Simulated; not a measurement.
# InCl: electron bands, by element

InCl in the orthorhombic space group Cmc2₁; a = 4.411 Å, b = 12.440 Å and c = 4.544 Å. Calculated with the r²SCAN functional (a plane-wave cutoff of 500 eV and 8 × 8 × 6 k-points). The size of the dots shows how much of each state lies on each element, as shares of the weight projected on atoms.

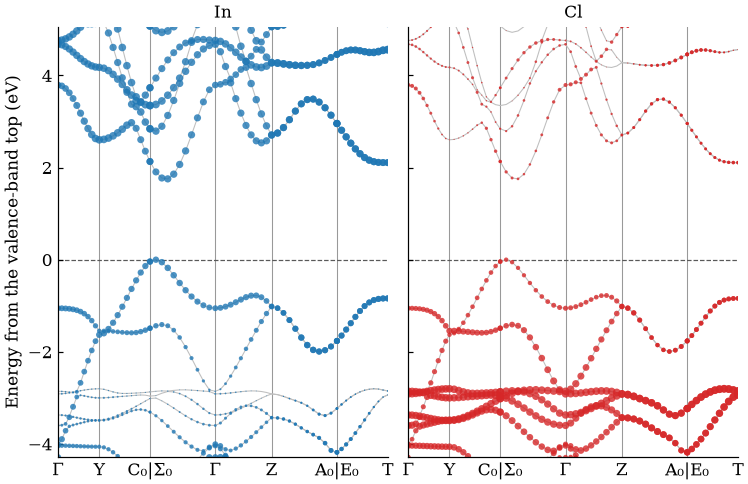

At the valence-band top, between Σ₀ and Γ (about 9 % of the way from Σ₀), 68 % of the weight lies on In and 32 % on Cl. At the conduction-band bottom, between Σ₀ and Γ (about 27 % of the way from Σ₀), 88 % of the weight lies on In and 12 % on Cl. Along this path the valence-band top lies between Σ₀ and Γ (about 9 % of the way from Σ₀) and the conduction-band bottom between Σ₀ and Γ (about 27 % of the way from Σ₀). The gap between them is 1.75 eV and indirect; the smallest vertical gap is 1.83 eV, between Σ₀ and Γ (about 18 % of the way from Σ₀). Spin–orbit coupling is left out; with In in the crystal it would split and shift some of these bands, gaps included. The structure is taken as given: this run doesn't tell whether it is the form that the compound takes at room conditions.

Cost of the run (SCF, bands and DOS, r2SCAN, InCl, 4 atoms, k-mesh 8×8×6, cutoff 500 eV, dense mesh 10×10×10): 36 s of wall time on 4 threads of AMD EPYC 7B13 (Zen 3), shared host.
